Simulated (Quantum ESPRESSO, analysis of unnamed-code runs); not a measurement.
# SiO2 (P3_221):H_O (0), modes by finite differences (Quantum ESPRESSO)

Aim: the highest vibrational modes at H_O in SiO2 (P3_221), charge 0, from forces under small displacements. Model: a cell of 72 host atoms with 1 O taken out and 1 H put in.

Program: Quantum ESPRESSO 7.5. Level of theory: Quantum ESPRESSO plane-wave DFT, PBE, GBRV 1.5 PBE potentials; relaxation and finite-displacement force constants of a defect supercell. Results are calculated unless marked as measured.

## (1) Starting point

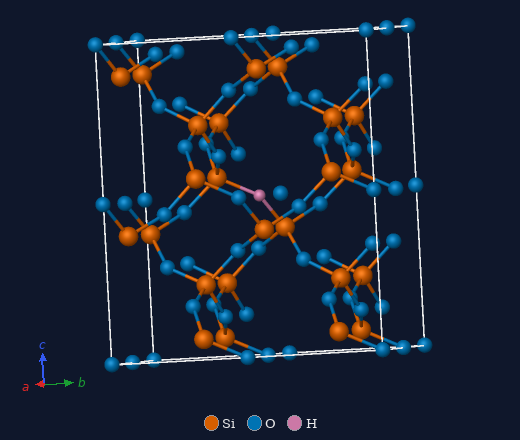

The cell as given, from a free direction (silicon orange, oxygen blue, hydrogen pink). Bonds to atoms that aren't drawn are left out. Some periodic images of atoms are drawn too.

The cell holds 72 atoms: 24 Si, 47 O and 1 H. Cell: a = 10.045 Å, b = 10.045 Å, c = 11.021 Å, α = 90.0°, β = 90.0°, γ = 120.0°. It derives from SiO2. Nearest the centre at fractional (0.293, 0.421, 0.436): H5 at 0.01 Å, Si11 at 1.62 Å, Si21 at 1.62 Å, O17 at 2.62 Å, O25 at 2.66 Å, O27 at 2.67 Å, O7 at 2.67 Å, O4 at 2.68 Å.

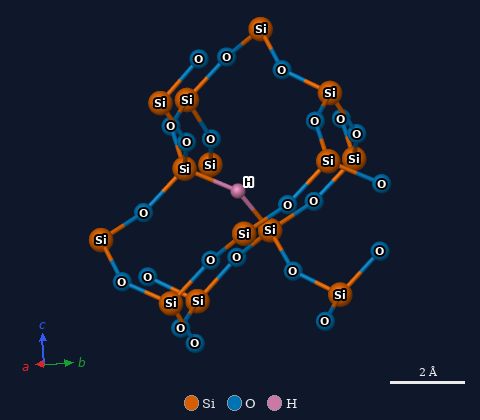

The atoms within 5 Å of the centre.

The host's cell was relaxed beforehand at this level; the supercell's shortest repeat is 10.0 Å, and it is sampled at the zone centre.

## (2) Relaxation

Harmonic modes want a structure without forces; the start is slightly displaced and has no symmetry.

Contents of pw.in:

```
&CONTROL
  calculation = 'relax'
  prefix = 'pwscf'
  outdir = './tmp'
  pseudo_dir = './pseudo'
  tprnfor = .true.
  disk_io = 'low'
  nstep = 90
  forc_conv_thr = 0.00047
  etot_conv_thr = 0.0001
/
&SYSTEM
  ibrav = 0
  nat = 72
  ntyp = 3
  ecutwfc = 45
  ecutrho = 360
  nbnd = 198
  occupations = 'smearing'
  smearing = 'fd'
  degauss = 0.00073499
  nspin = 2
  starting_magnetization(1) = 0.125
  starting_magnetization(2) = 0.0833
  starting_magnetization(3) = 0.5
  tot_magnetization = 1
  nosym = .true.
/
&ELECTRONS
  conv_thr = 7d-08
  electron_maxstep = 100
  mixing_beta = 0.3
/
&IONS
  ion_dynamics = 'bfgs'
/
ATOMIC_SPECIES
Si    28.0850 si_pbe_v1.uspp.F.UPF
O     15.9990 o_pbe_v1.2.uspp.F.UPF
H      1.0080 h_pbe_v1.4.uspp.F.UPF
CELL_PARAMETERS angstrom
  10.0453486328    0.0000000000    0.0000000000
  -5.0226743164    8.6995271960    0.0000000000
   0.0000000000    0.0000000000   11.0208862231
ATOMIC_POSITIONS angstrom
Si    -1.1966638371    2.0771957294    1.8327022843
Si     1.3012959912    2.2702289898   -0.0148746983
Si     2.3942667329    0.0201032287    3.6662456616
O     -1.0813596195    3.2442456596    2.9746972926
H      0.8295061982    3.6457822687    4.8057195623
O      0.2545570595    1.7827266596    1.1256653989
O      1.4107663211    1.0935225031    4.3502874507
O      2.7519383033    2.5278620230    0.7083537373
O      3.3416134085    0.6872203444    2.5033477284
Si    -1.2047626829    2.0719870322    7.3489570985
Si     1.2917028323    2.2698827525    5.4957653254
[... 1 atom line left out ...]
O     -1.0725403216    3.2501638768    8.4710330925
[... 1 atom line left out ...]
O      0.2257516742    1.8040319812    6.6633550982
[... 1 atom line left out ...]
O      2.7458426144    2.5768799684    6.2261617792
[... 3 atom lines left out ...]
Si    -0.1149255002    4.3428139843    3.6755377856
[... 3 atom lines left out ...]
O     -1.0790000440    5.4611698633    4.3967687009
[... 1 atom line left out ...]
O      0.8241720530    5.0626408476    2.5346787499
[... 1 atom line left out ...]
Si    -1.1996415528    6.6101016424    5.5102702895
Si    -0.1246262977    4.3672555146    9.1938681985
[... 2 atom lines left out ...]
O     -2.2865730453    6.1578536765    6.6176496851
[... 1 atom line left out ...]
O      0.2465883040    6.9303086676    6.2022520358
O      0.8185658302    5.0428689658    8.0589374350
Si     3.8233459360    2.0696255914    1.8473512965
[... 2 atom lines left out ...]
O      3.9377524732    3.2514790294    2.9722351762
[... 4 atom lines left out ...]
O      8.3639007267    0.6669717845    2.5598363553
Si     3.8476176343    2.0717274728    7.3431487196
Si     6.3349311807    2.2624217668    5.5269219129
[... 5 atom lines left out ...]
O      7.7574603664    2.5347710313    6.2395387467
[... 1 atom line left out ...]
Si     1.3357639518    6.4006677798    1.8336865244
[... 1 atom line left out ...]
Si     4.9043500783    4.3508352257    3.6623440873
O      1.4461064246    7.5785721666    2.9672004393
[... 1 atom line left out ...]
O      2.7478580992    6.1570286811    1.1320227788
O      3.9440046423    5.4550097526    4.3873647151
[... 2 atom lines left out ...]
Si     1.3062012979    6.4017486136    7.3615004127
Si     3.8404887340    6.6247020236    5.5185713692
[... 3 atom lines left out ...]
O      2.7836497944    6.1749201579    6.6257950933
[... 2 atom lines left out ...]
O      5.8189495936    5.0436773919    8.0522080240
K_POINTS gamma
```

On the command line:

```console
OMP_NUM_THREADS=1 mpirun -n 4 pw.x -in pw.in > pw.out
```

The log of the run:

```text
[shortened: banners, details of potentials and solvers, and blank lines are left out]
     gamma-point specific algorithms are used
     one sub-group per band group will be used
     scalapack distributed-memory algorithm (size of sub-group:  2*  2 procs)
     bravais-lattice index     =            0
     lattice parameter (alat)  =      18.9830  a.u.
     unit-cell volume          =    6499.4078 (a.u.)^3
     number of atoms/cell      =           72
     number of atomic types    =            3
     number of electrons       =       379.00 (up: 190.00, down: 189.00)
     number of Kohn-Sham states=          198
     kinetic-energy cutoff     =      45.0000  Ry
     charge density cutoff     =     360.0000  Ry
     scf convergence threshold =      7.0E-08
     mixing beta               =       0.3000
     number of iterations used =            8  plain     mixing
     energy convergence thresh.=      1.0E-04
     force convergence thresh. =      4.7E-04
     Exchange-correlation=  SLA  PW   PBX  PBC
                           (   1   4   3   4   0   0   0)
     nstep                     =           90
     crystal axes: (cart. coord. in units of alat)
               a(1) = (   1.000000   0.000000   0.000000 )
               a(2) = (  -0.500000   0.866025   0.000000 )
               a(3) = (   0.000000   0.000000   1.097113 )
     PseudoPot. # 1 for Si read from file:
     si_pbe_v1.uspp.F.UPF
     Pseudo is Ultrasoft + core correction, Zval =  4.0
[...]
PseudoPot. # 2 for O  read from file:
     o_pbe_v1.2.uspp.F.UPF
     Pseudo is Ultrasoft + core correction, Zval =  6.0
[...]
PseudoPot. # 3 for H  read from file:
     h_pbe_v1.4.uspp.F.UPF
     Pseudo is Ultrasoft, Zval =  1.0
     atomic species   valence    mass     pseudopotential
     Si                4.00    28.08500     Si( 1.00)
     O                 6.00    15.99900     O ( 1.00)
     H                 1.00     1.00800     H ( 1.00)
     Starting magnetic structure
     atomic species   magnetization
     Si              0.125
     O               0.083
     H               0.500
     No symmetry found
     site n.     atom                  positions (alat units)
         1        Si     tau(   1) = (  -0.1191262   0.2067818   0.1824429  )
         2        Si     tau(   2) = (   0.1295421   0.2259980  -0.0014808  )
         3        Si     tau(   3) = (   0.2383458   0.0020012   0.3649695  )
         4        O      tau(   4) = (  -0.1076478   0.3229600   0.2961268  )
[...]
number of k points=     1  Fermi-Dirac smearing, width (Ry)=  0.0007
                       cart. coord. in units 2pi/alat
        k(    1) = (   0.0000000   0.0000000   0.0000000), wk =   1.0000000
     Dense  grid:   374742 G-vectors     FFT dimensions: ( 120, 120, 125)
     Smooth grid:   132564 G-vectors     FFT dimensions: (  81,  81,  90)
     Check: negative core charge=   -0.000001
     Generating pointlists ...
     new r_m :   0.0655 (alat units)  1.2432 (a.u.) for type    1
     new r_m :   0.0655 (alat units)  1.2432 (a.u.) for type    2
     new r_m :   0.0660 (alat units)  1.2528 (a.u.) for type    3
     starting charge     378.9838, renormalised to     379.0000
     Self-consistent Calculation
     iteration #  1     ecut=    45.00 Ry     beta= 0.30
     total energy              =   -1754.43456559 Ry
     estimated scf accuracy    <      19.17364386 Ry
     total magnetization       =     1.00 Bohr mag/cell
     absolute magnetization    =     3.11 Bohr mag/cell
     iteration #  2     ecut=    45.00 Ry     beta= 0.30
     total energy              =   -1756.48095737 Ry
     estimated scf accuracy    <       1.71094080 Ry
     total magnetization       =     1.00 Bohr mag/cell
[...]
[... 315 further cycles ...]
[...]
iteration #  6     ecut=    45.00 Ry     beta= 0.30
     total energy              =   -1757.00083225 Ry
     estimated scf accuracy    <          2.3E-09 Ry
     total magnetization       =     1.00 Bohr mag/cell
     absolute magnetization    =     1.06 Bohr mag/cell
     iteration #  7     ecut=    45.00 Ry     beta= 0.30
     Magnetic moment per site  (integrated on atomic sphere of radius R)
     atom   1 (R=0.062)  charge=  0.4095  magn=  0.0011
     atom   2 (R=0.062)  charge=  0.4088  magn= -0.0000
     atom   3 (R=0.062)  charge=  0.4106  magn=  0.0004
     atom   4 (R=0.065)  charge=  4.5046  magn=  0.0365
[...]
End of self-consistent calculation
 ------ SPIN UP ------------
          k = 0.0000 0.0000 0.0000 ( 16568 PWs)   bands (ev):
   -17.2711 -16.8570 -16.8531 -16.8414 -16.8356 -16.8100 -16.7883 -16.7606
   -16.6509 -16.3990 -16.3870 -16.3753 -16.3517 -16.3355 -16.1926 -15.9103
   -15.9040 -15.8808 -15.8408 -15.8376 -15.8085 -15.7856 -15.6466 -15.3056
   -15.3022 -15.2972 -15.2920 -15.2789 -15.2707 -15.2690 -15.2663 -15.2609
[...]
------ SPIN DOWN ----------
          k = 0.0000 0.0000 0.0000 ( 16568 PWs)   bands (ev):
   -17.2670 -16.8553 -16.8514 -16.8371 -16.8285 -16.8081 -16.7847 -16.7538
   -16.6316 -16.3950 -16.3862 -16.3719 -16.3432 -16.3193 -16.1655 -15.9056
   -15.8964 -15.8711 -15.8376 -15.8332 -15.7989 -15.7645 -15.6174 -15.3047
   -15.2997 -15.2947 -15.2882 -15.2748 -15.2674 -15.2658 -15.2626 -15.2597
[...]
the spin up/dw Fermi energies are     6.8116    3.3569 ev
!    total energy              =   -1757.00083227 Ry
     estimated scf accuracy    <          2.1E-10 Ry
     smearing contrib. (-TS)   =       0.00000000 Ry
     internal energy E=F+TS    =   -1757.00083227 Ry
     The total energy is F=E-TS. E is the sum of the following terms:
     one-electron contribution =    -907.31296654 Ry
     hartree contribution      =     649.60844138 Ry
     xc contribution           =    -456.28149693 Ry
     ewald contribution        =   -1043.01481019 Ry
     total magnetization       =     1.00 Bohr mag/cell
     absolute magnetization    =     1.06 Bohr mag/cell
     convergence has been achieved in   7 iterations
     Forces acting on atoms (cartesian axes, Ry/au):
     atom    1 type  1   force =     0.00040758    0.00020344   -0.00020308
     atom    2 type  1   force =    -0.00002923    0.00019808   -0.00008758
     atom    3 type  1   force =    -0.00025483   -0.00000389    0.00007420
     atom    4 type  2   force =     0.00003712   -0.00000162    0.00014628
[...]
Total force =     0.002661     Total SCF correction =     0.000052
     Energy error            =      1.1E-05 Ry
     Gradient error          =      5.2E-04 Ry/Bohr
     number of scf cycles    =  43
     number of bfgs steps    =  42
     energy             old  =   -1757.0008211351 Ry
     energy             new  =   -1757.0008322694 Ry
     CASE: energy            _new < energy            _old
     new trust radius        =       0.0048167620 bohr
     new conv_thr            =       0.0000000007 Ry
ATOMIC_POSITIONS (angstrom)
Si              -1.2002224860        2.0865102776        1.8296180592
Si               1.3132589387        2.3190385581       -0.0025175299
Si               2.3604418395        0.0314492941        3.6792713270
O               -1.1578229855        3.2918088517        2.9273515916
[...]
Check: negative core charge=   -0.000001
     Generating pointlists ...
     Self-consistent Calculation
     iteration #  1     ecut=    45.00 Ry     beta= 0.30
     total energy              =   -1757.00084332 Ry
     estimated scf accuracy    <       0.00002835 Ry
     total magnetization       =     1.00 Bohr mag/cell
     absolute magnetization    =     1.06 Bohr mag/cell
     iteration #  2     ecut=    45.00 Ry     beta= 0.30
     total energy              =   -1757.00084046 Ry
     estimated scf accuracy    <       0.00001022 Ry
     total magnetization       =     1.00 Bohr mag/cell
[...]
iteration #  6     ecut=    45.00 Ry     beta= 0.30
     total energy              =   -1757.00084244 Ry
     estimated scf accuracy    <          2.0E-09 Ry
     total magnetization       =     1.00 Bohr mag/cell
     absolute magnetization    =     1.06 Bohr mag/cell
     iteration #  7     ecut=    45.00 Ry     beta= 0.30
     Magnetic moment per site  (integrated on atomic sphere of radius R)
     atom   1 (R=0.062)  charge=  0.4095  magn=  0.0011
     atom   2 (R=0.062)  charge=  0.4088  magn= -0.0000
     atom   3 (R=0.062)  charge=  0.4107  magn=  0.0004
     atom   4 (R=0.065)  charge=  4.5047  magn=  0.0366
[...]
End of self-consistent calculation
 ------ SPIN UP ------------
          k = 0.0000 0.0000 0.0000 ( 16568 PWs)   bands (ev):
   -17.2713 -16.8571 -16.8531 -16.8417 -16.8360 -16.8110 -16.7877 -16.7612
   -16.6508 -16.3998 -16.3877 -16.3754 -16.3513 -16.3355 -16.1925 -15.9106
   -15.9043 -15.8809 -15.8410 -15.8378 -15.8088 -15.7857 -15.6468 -15.3057
   -15.3025 -15.2975 -15.2921 -15.2797 -15.2705 -15.2699 -15.2668 -15.2612
[...]
------ SPIN DOWN ----------
          k = 0.0000 0.0000 0.0000 ( 16568 PWs)   bands (ev):
   -17.2672 -16.8553 -16.8513 -16.8373 -16.8292 -16.8091 -16.7841 -16.7544
   -16.6315 -16.3958 -16.3869 -16.3721 -16.3428 -16.3193 -16.1654 -15.9059
   -15.8967 -15.8711 -15.8377 -15.8335 -15.7992 -15.7646 -15.6175 -15.3049
   -15.3001 -15.2950 -15.2885 -15.2752 -15.2680 -15.2657 -15.2631 -15.2602
[...]
the spin up/dw Fermi energies are     6.8129    3.3580 ev
!    total energy              =   -1757.00084246 Ry
     estimated scf accuracy    <          2.1E-10 Ry
     smearing contrib. (-TS)   =       0.00000000 Ry
     internal energy E=F+TS    =   -1757.00084246 Ry
     The total energy is F=E-TS. E is the sum of the following terms:
     one-electron contribution =    -907.36508351 Ry
     hartree contribution      =     649.63350168 Ry
     xc contribution           =    -456.28295722 Ry
     ewald contribution        =   -1042.98630341 Ry
     total magnetization       =     1.00 Bohr mag/cell
     absolute magnetization    =     1.06 Bohr mag/cell
     convergence has been achieved in   7 iterations
     Forces acting on atoms (cartesian axes, Ry/au):
     atom    1 type  1   force =     0.00017301    0.00033684   -0.00027363
     atom    2 type  1   force =     0.00029391    0.00008507    0.00010055
     atom    3 type  1   force =     0.00002093    0.00024433    0.00002826
     atom    4 type  2   force =    -0.00003446    0.00007613    0.00014847
[...]
Total force =     0.002422     Total SCF correction =     0.000053
     Energy error            =      1.0E-05 Ry
     Gradient error          =      4.5E-04 Ry/Bohr
     bfgs converged in  44 scf cycles and  43 bfgs steps
     (criteria: energy <  1.0E-04 Ry, force <  4.7E-04 Ry/Bohr)
     End of BFGS Geometry Optimization
     Final energy             =   -1757.0008424608 Ry
Begin final coordinates
ATOMIC_POSITIONS (angstrom)
Si              -1.2002224860        2.0865102776        1.8296180592
Si               1.3132589387        2.3190385581       -0.0025175299
Si               2.3604418395        0.0314492941        3.6792713270
O               -1.1578229855        3.2918088517        2.9273515916
[...]
End final coordinates
   JOB DONE.
```

Elapsed: 59 min, on 4 MPI ranks of Arm Neoverse V1, shared host; peak memory 2.3 GiB; 3.9 h of CPU time.

Relaxation path (22 of 44):

| step | energy less that of the first step (eV) |
| --- | --- |
| 0 | 0.0000 |
| 2 | -0.5937 |
| 4 | -0.6986 |
| 6 | -0.7564 |
| 8 | -0.7976 |
| 10 | -0.8235 |
| 12 | -0.8413 |
| 14 | -0.8579 |
| 16 | -0.8694 |
| 18 | -0.8776 |
| 20 | -0.8825 |
| 23 | -0.8871 |
| 25 | -0.8886 |
| 27 | -0.8899 |
| 29 | -0.8912 |
| 31 | -0.8922 |
| 33 | -0.8928 |
| 35 | -0.8933 |
| 37 | -0.8938 |
| 39 | -0.8943 |
| 41 | -0.8946 |
| 43 | -0.8949 |

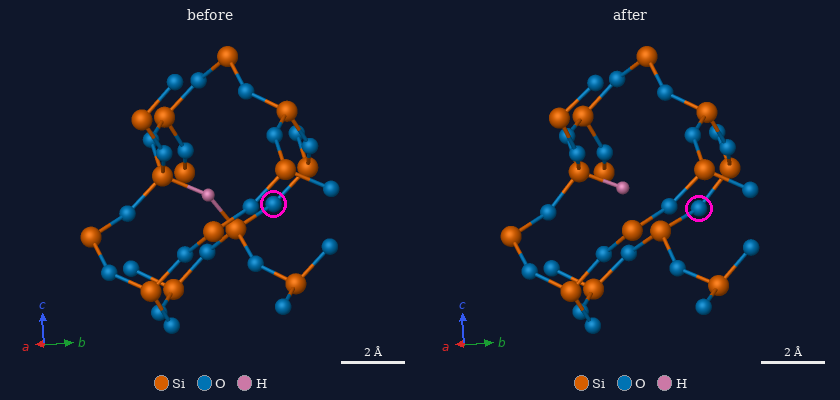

Before and after: the atoms that start within 5 Å of the centre. O25, which moves most, is ringed if it is among them.

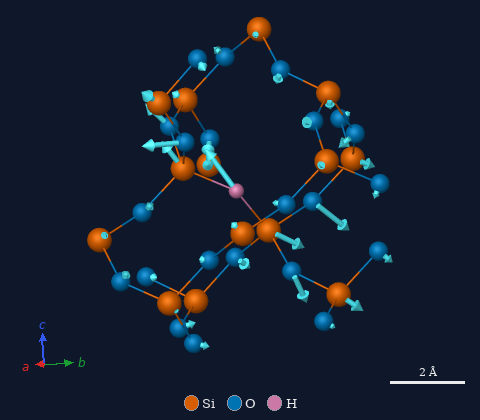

Displacements in the relaxation near the centre, exaggerated; the longest in the cell stands for 0.28 Å.

The atoms that moved most (Å):

| atom | dx | dy | dz | length |
| --- | --- | --- | --- | --- |
| O25 | -0.172 | 0.155 | -0.158 | 0.280 |
| H5 | 0.062 | -0.143 | 0.229 | 0.277 |
| O17 | 0.126 | -0.198 | -0.008 | 0.235 |
| Si21 | -0.121 | 0.145 | -0.090 | 0.210 |
| O27 | -0.130 | 0.046 | -0.157 | 0.209 |
| O51 | 0.145 | -0.013 | 0.086 | 0.169 |
| O15 | 0.083 | -0.096 | 0.111 | 0.169 |
| Si11 | 0.077 | -0.078 | 0.126 | 0.167 |

First to last step the energy falls by 0.895 eV; the largest move, 0.28 Å, is that of O25 and 1 other atom alike.

[end of part 1 of 2]

[Logs are printed without paths, hosts, clocks, repeated set-up lines and the standing remarks that a program may print on its own settings, such as how far it seeks lower states.]

[Hosts, paths, dates, database ids (printed as entryN), source tags and the programs' standing remarks are cut or masked in the printed files.]
